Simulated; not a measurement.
LuHO$_{2}$: single-point calculation

System: LuHO$_{2}$ (P2₁, 8 atoms in the cell).
Method: DFT PBE, scalar-relativistic, plane waves, PAW, no spin polarisation.

The structure derives from a Materials Project entry. Figures and captions count atoms from 1; the log counts them from 0 in places.

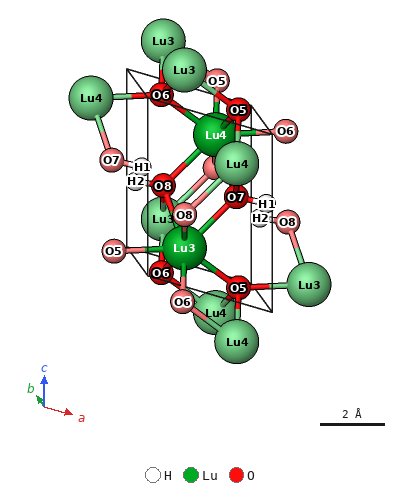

The structure (ball-and-stick view of the cell of the calculation, seen slightly off an axis; neighbours outside the cell are drawn fainter; atoms are numbered from 1 in the order of the input).

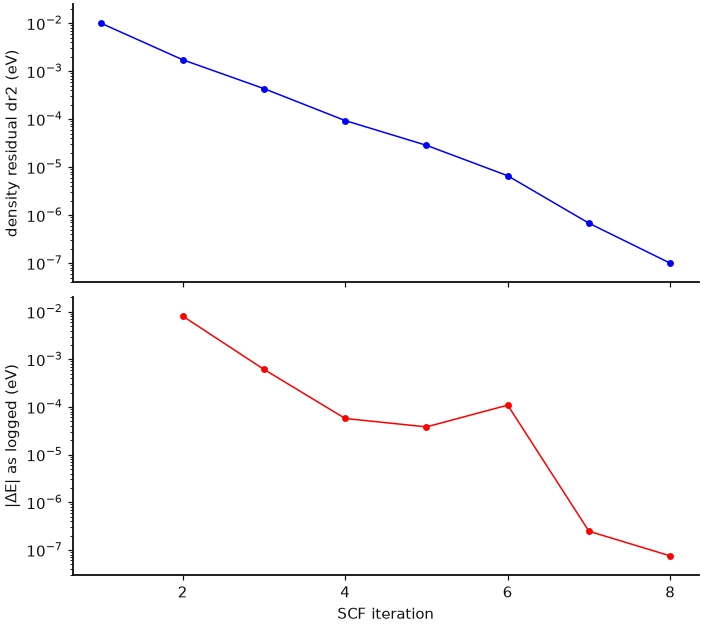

Convergence of the self-consistent field: density residual dr2 and size of the energy change against the SCF iteration. The residual falls at every step.

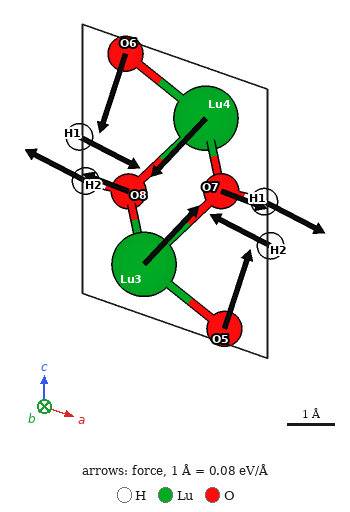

Forces on the atoms as black arrows (ball-and-stick view of the cell of the calculation, along the b axis; atoms are numbered from 1 in the order of the input). The largest act on O5, O6 (0.14 eV/Å); Lu3, Lu4 (0.14 eV/Å); H1, H2 (0.12 eV/Å); O7, O8 (0.09 eV/Å). The geometry is not a stationary point of this energy.

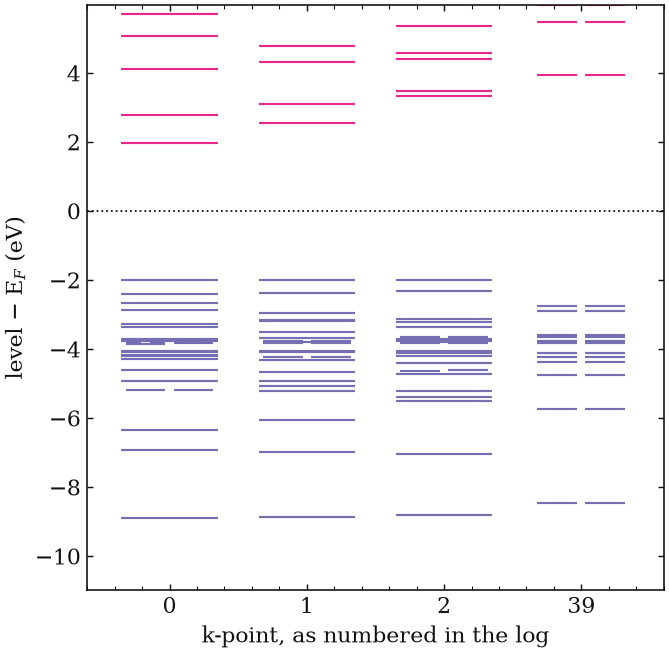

Kohn–Sham levels near the Fermi level (dotted) at the few k-points that the log prints; levels within 0.02 eV of each other stand side by side. Among these points the highest filled and lowest empty levels are 3.97 eV apart, which is the gap on the mesh.

These pictures come from the run below.

The input:
```yaml
crystal:
  lattice:
    - [4.21476506, 0.0, 0.0]
    - [0.0, 3.51808615, 0.0]
    - [-1.91531492, 0.0, 5.4621809]
  atoms:
    - { symbol: H, position: [0.98344638, 0.18515033, 0.57795771] }
    - { symbol: H, position: [0.01655362, 0.68515033, 0.42204229] }
    - { symbol: Lu, position: [0.33263946, 0.22747205, 0.1881139] }
    - { symbol: Lu, position: [0.66736054, 0.72747205, 0.8118861] }
    - { symbol: O, position: [0.76737296, 0.22943642, 0.05328115] }
    - { symbol: O, position: [0.23262704, 0.72943642, 0.94671885] }
    - { symbol: O, position: [0.75033589, 0.2327802, 0.56076336] }
    - { symbol: O, position: [0.24966411, 0.7327802, 0.43923664] }
basis:
  ecutwfc: 420
kpoints:
  mp_grid: { grid: [4, 6, 4] }
hamiltonian:
  xc: pbe
scf:
  occupations: { method: gaussian, width: 0.1 }
output:
  forces: true
  stress: true
  eigenvalues: true
```

Launch command:
```bash
dft run input.yaml --threads 8 --pin off --max-ram 14336MiB --backend cpu --events-out ev --progress --plain --runs-dir out
```

The program's output:
```
Engine: dft, aarch64-unknown-linux-gnu
Pseudopotentials: kind: paw
Pseudopotential: H, paw, valence charge 1, recommended cutoff 420 eV (normal), H.paw
Pseudopotential: Lu, paw, valence charge 25, recommended cutoff 420 eV (normal), Lu.paw
Pseudopotential: O, paw, valence charge 6, recommended cutoff 420 eV (normal), O.paw
Functional definition: PBE
  parameter kappa = 0.804
  parameter beta = 0.06672455060314922
  exchange = pbe_x(kappa = kappa, mu = beta*pi^2/3)
  correlation = pbe_c(beta = beta)
Crystal: 8 atoms, lattice volume = 80.993 Å³
Basis set: ecut = 420 eV, 1587 PW (Γ), exchange–correlation on 60×48×80 points (8 copies of the dense FFT grid, shifted against one another)
Bands: 46, of which v1, the nominal top of the filled ones, is band 38 counted from 1 (37 counted from 0)
Symmetry: 2 space group operations
Space group: P21 (ITA 4), of the structure as read, at distance tolerance 4.3e-5 Å
k-points: 40 of 96 (time reversal used)
Non-local potential: H, projectors of the file, l = 0: 2, l = 1: 1
Non-local potential: Lu, projectors of the file, l = 0: 3, l = 1: 2, l = 2: 2, l = 3: 3
Non-local potential: O, projectors of the file, l = 0: 2, l = 1: 2, l = 2: 1
PAW form: soft (Blöchl's): semilocal exchange-correlation on the pseudo side does not see the compensation charge
PAW one-centre angular grid: H, 110 points (default); XC on 64 Gauss nodes
PAW one-centre angular grid: Lu, 590 points (default); XC on 64 Gauss nodes
PAW one-centre angular grid: O, 110 points (default); XC on 64 Gauss nodes
Initial density: superposition of atomic densities (neutral atoms: chi_scale 0, normalization atom), corrected by the library's trained network
Initial wavefunctions: pseudopotential atomic-orbital guess
Functional: x = pbe(κ = 0.804, μ = 0.2195149727645171), c = pbe(β = 0.06672455060314922)
SCF iter   1: F=—  HF=-31777.116694 eV  |F-HF|=—  |Δ(HF+E_count)|=         —  Δρ=4.33e-3  dr2=9.84e-3  ethr=1.77e-3  ⟨swp⟩=6.8  Hψ=8245  notcnv=0
preconditioner: auto → Resta (q_TF=auto, 2.700 Å⁻¹)  ε∞=6.5  [insulator: Δε(μ)=3.905 eV  Ē_g=14.913 eV  σ=0.100 eV  W_gap=1.00  n_scr=26 (ndim 8)  ℏωp=35.0 eV  f_vac=0.065  D(μ)=0.00/eV (n_scr^D=0)  ε∞_Penn≈6.5]
SCF iter   2: F=—  HF=-31777.108641 eV  |F-HF|=—  |Δ(HF+E_count)|=   8.05e-3  Δρ=2.18e-3  dr2=1.72e-3  ethr=1.30e-5  ⟨swp⟩=3.0  Hψ=4531  notcnv=0  defer=15
SCF iter   3: F=—  HF=-31777.108028 eV  |F-HF|=—  |Δ(HF+E_count)|=   6.13e-4  Δρ=7.64e-4  dr2=4.31e-4  ethr=2.26e-6  ⟨swp⟩=2.5  Hψ=3293  notcnv=0  defer=6
automatic band count: iteration 3 solves 45 bands in place of 46: the levels show a gap, and the empty bands left out lie too high to hold charge; the band table lists the bands solved (type scf.n_extra_bands for more)
SCF iter   4: F=—  HF=-31777.107971 eV  |F-HF|=—  |Δ(HF+E_count)|=   5.72e-5  Δρ=3.14e-4  dr2=9.30e-5  ethr=5.67e-7  ⟨swp⟩=2.9  Hψ=4403  notcnv=0  defer=6
SCF iter   5: F=—  HF=-31777.107933 eV  |F-HF|=—  |Δ(HF+E_count)|=   3.81e-5  Δρ=1.86e-4  dr2=2.84e-5  ethr=1.22e-7  ⟨swp⟩=3.1  Hψ=3851  notcnv=0  defer=6
SCF iter   6: F=—  HF=-31777.108042 eV  |F-HF|=—  |Δ(HF+E_count)|=   1.09e-4  Δρ=6.72e-5  dr2=6.59e-6  ethr=3.74e-8  ⟨swp⟩=2.2  Hψ=3299  notcnv=0  defer=6
SCF iter   7: F=—  HF=-31777.108042 eV  |F-HF|=—  |Δ(HF+E_count)|=   2.46e-7  Δρ=2.65e-5  dr2=6.76e-7  ethr=8.67e-9  ⟨swp⟩=2.0  Hψ=3029  notcnv=0  defer=6
SCF iter   8: F=-31777.108042 eV  HF=-31777.108042 eV  |F-HF|=3.42e-9  |Δ(HF+E_count)|=   7.49e-8  Δρ=1.26e-5  dr2=9.93e-8  ethr=1.32e-10  ⟨swp⟩=11.8  Hψ=12974  notcnv=0
SCF 1 converged in 8 iterations: F = -31777.108042 eV  dr2 = 9.93e-8
  greatest PAW one-centre occupation: 0.998 electrons in one spin orbital (limit 2), on the Lu atom at site 3 (counted from 0), in its partial waves of l = 0
SCF converged after 8 iterations
Free energy (F): -31777.108042 eV
Harris-Foulkes:  -31777.108042 eV  (|F-HF|=3.42e-9)
Internal energy: -31777.108042 eV  (E = F + TS)
E sigma→0 (E₀):  -31777.108042 eV
Fermi energy:    12.966857 eV
--- Per-component energies (eV) ---
  E_band       = 76.223295
  E_kinetic    = 1577.351622
  E_local      = -15123.139792  (includes V_loc(G=0)·N_el)
  E_nonlocal   = 1349.733491
  E_hartree    = 6318.198362
  E_xc         = -755.044415
  E_vxc        = -923.852743  (∫ρ·V_xc dr)
  E_paw        = -15383.320927  (= ΣΔE_a)
  E_vpaw       = 559.717538  (= ΣTr[D̂ρ^β])
  E_aug_tail   = 0.007408  (compensation charges beyond the density's cutoff)
  E_ewald      = -9760.893791
  E_smearing   = -0.000000  (= −TS)
  E_closure    = 0.000000  (closes the sum)
  Σ components = -31777.108042   (vs F -31777.108042, Δ=0.00e0)
--- Forces (eV/Å), atoms counted from 1 ---
  atom   1  H      0.11723769    -0.00680618    -0.01658995
  atom   2  H     -0.11723769    -0.00680618     0.01658995
  atom   3  Lu     0.05629482    -0.00006602     0.12720570
  atom   4  Lu    -0.05629482    -0.00006602    -0.12720570
  atom   5  O     -0.00316671    -0.00446946     0.14447850
  atom   6  O      0.00316671    -0.00446946    -0.14447850
  atom   7  O      0.08499604     0.01133933    -0.00234130
  atom   8  O     -0.08499604     0.01133933     0.00234130
  max |Σ_I F_I| component: 4.66e-6 eV/Å
--- Stress (GPa, compression-positive) ---
        7.347846       0.000000      -0.046367
        0.000000       7.019015      -0.000000
       -0.046368      -0.000000       7.109024
  P = ⅓ Tr σ = 7.1586 GPa (71.586 kbar)
--- Band table (eV; the first three rows and the last of 40) ---
  k-point 0: bands = ["-42.2237", "-42.1925", "-13.5256", "-13.1292", "-13.0172", "-12.9545", "-12.9286", "-12.8516", "-8.0206", "-7.0252", "-5.1209", "-5.0052", "4.0624", "6.0453", "6.6311", "7.7689", "7.7847", "8.0543", "8.3745", "8.6740", "8.7665", "8.8108", "8.8972", "8.9180", "9.1293", "9.1454", "9.1731", "9.1746", "9.1783", "9.1882", "9.1955", "9.2737", "9.6011", "9.6815", "10.0875", "10.2983", "10.5600", "10.9751", "14.9494", "15.7505", "17.0885", "18.0540", "18.6852", "19.1068", "19.7047"]
  k-point 1: bands = ["-42.2222", "-42.1940", "-13.4557", "-13.1562", "-13.0369", "-13.0068", "-12.9141", "-12.8613", "-7.9134", "-7.0340", "-5.2122", "-5.0108", "4.1107", "5.9916", "6.9021", "7.7619", "7.8927", "8.0337", "8.3073", "8.6515", "8.7265", "8.7387", "8.8829", "8.9120", "9.1408", "9.1561", "9.1628", "9.1743", "9.1774", "9.1918", "9.2110", "9.2893", "9.4496", "9.7849", "9.8238", "10.0249", "10.6060", "10.9790", "15.5218", "16.0752", "17.2896", "17.7449", "18.9511", "19.1014", "19.4373"]
  k-point 2: bands = ["-42.2205", "-42.1957", "-13.3183", "-13.1993", "-13.1766", "-12.9964", "-12.8916", "-12.8725", "-7.7972", "-7.0469", "-5.3082", "-5.0170", "4.1596", "5.9404", "7.4635", "7.5928", "7.7674", "8.2573", "8.3458", "8.3500", "8.5714", "8.7613", "8.8674", "8.9150", "9.1431", "9.1468", "9.1674", "9.1747", "9.1836", "9.1944", "9.2661", "9.3145", "9.3316", "9.6066", "9.7575", "9.8425", "10.6583", "10.9835", "16.2986", "16.4430", "17.3691", "17.5546", "18.3425", "19.1099", "19.4299"]
  k-point 39: bands = ["-42.1972", "-42.1972", "-13.5475", "-13.5475", "-13.1056", "-13.1056", "-12.9971", "-12.9971", "-7.3692", "-7.3692", "-4.5062", "-4.5062", "4.4991", "4.4991", "7.2296", "7.2296", "8.2169", "8.2169", "8.6052", "8.6052", "8.7277", "8.7277", "8.8494", "8.8494", "9.1421", "9.1421", "9.1654", "9.1654", "9.1910", "9.1910", "9.3121", "9.3121", "9.3654", "9.3654", "10.0670", "10.0670", "10.2082", "10.2082", "16.9023", "16.9023", "18.4403", "18.4403", "18.9374", "18.9374", "19.8359"]
```

Summary:

```json
{"quantity": "outcome", "value": "converged"}
{"quantity": "space group (tolerance 0.01 Å)", "value": "P2₁ (4)"}
{"quantity": "electrons treated", "value": "76"}
{"quantity": "free energy", "value": "−31777.1080 eV"}
{"quantity": "Fermi energy", "value": "12.967 eV"}
{"quantity": "gap on the k-point mesh", "value": "3.97 eV"}
{"quantity": "pressure", "value": "7.16 GPa"}
{"quantity": "largest force (length of the vector)", "value": "0.145 eV/Å"}
{"quantity": "hardware", "value": "8 threads of Arm Neoverse V2, 24 GiB of memory available, shared host"}
{"quantity": "wall time", "value": "2 s (CPU time 15 s)"}
{"quantity": "peak memory", "value": "0.48 GiB"}
```

The cell is under a pressure of 7.2 GPa at this level, so it is not at its equilibrium volume.
